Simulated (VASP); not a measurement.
# The band structure of W

Tungsten (W) in the cubic space group Im3̄m, a = 3.165 Å. These bands were computed with LDA in VASP (17 × 17 × 17 k-points). Zero is the Fermi level.

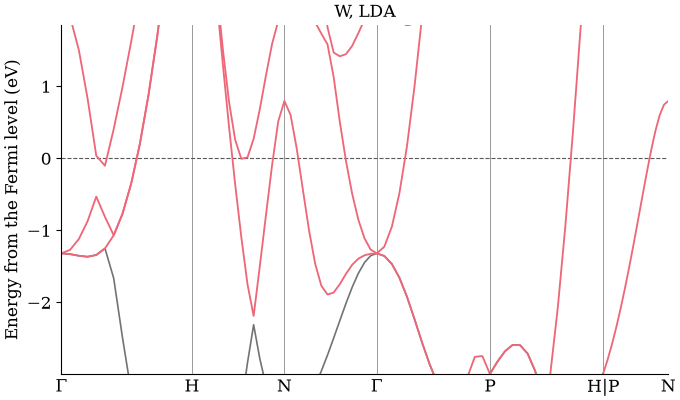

There is no gap: three bands pass through the Fermi level on the path. The lowest of them runs from −3.44 eV between P and Γ (about 27 % of the way from P) to 5.07 eV at H. Another, higher up, runs from −1.32 eV at Γ to 5.07 eV at H. The run leaves out spin–orbit coupling, which for W splits and shifts bands noticeably.

Cost of the run (VASP, SCF and bands, LDA, W, 1 atom, k-mesh 17×17×17, cutoff 400 eV): 5.8 s of wall time on 2 MPI ranks of Intel Xeon 6975P-C (Granite Rapids), shared host.
